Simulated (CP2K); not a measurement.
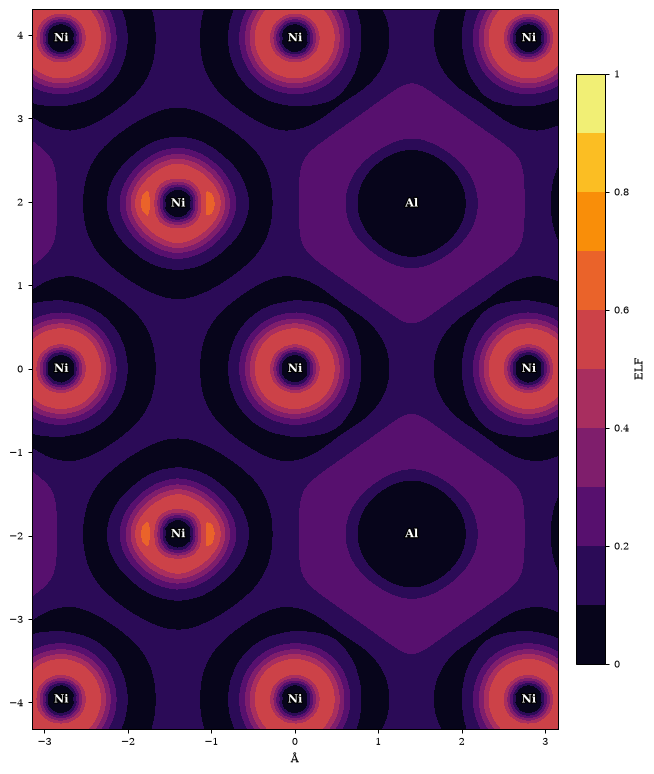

*AlNi₃. Electron localisation function of the up spins on the (110) plane of the conventional cell.*

Space group Fm-3m; a structure from a database of computed crystals, not necessarily the ambient phase; spin-polarised, but the moments vanished.

The calculation used CP2K 2026.2, Kohn-Sham DFT of a periodic cell, PBEsol, GTH-PBE with UZH-TZVP basis (short-range sets on d metals).

Question: Describe what can be read from this map.

Answer:
- The section cuts through Ni and Al sites.
- Ni–Ni (2.43 Å): the ELF is about 0.10 at the midpoint.
- Al–Ni (2.43 Å): the ELF is about 0.20 at the midpoint.
- The features right at Ni lie inside the core regions, where the map follows smoothed inner orbitals and isn't to be read closely.

Cost: the PBEsol single point behind this (4 atoms in its input) needed 3.7 min of wall time on 3 MPI ranks of Arm Neoverse V1. The host was shared with other jobs, which can slow a run.
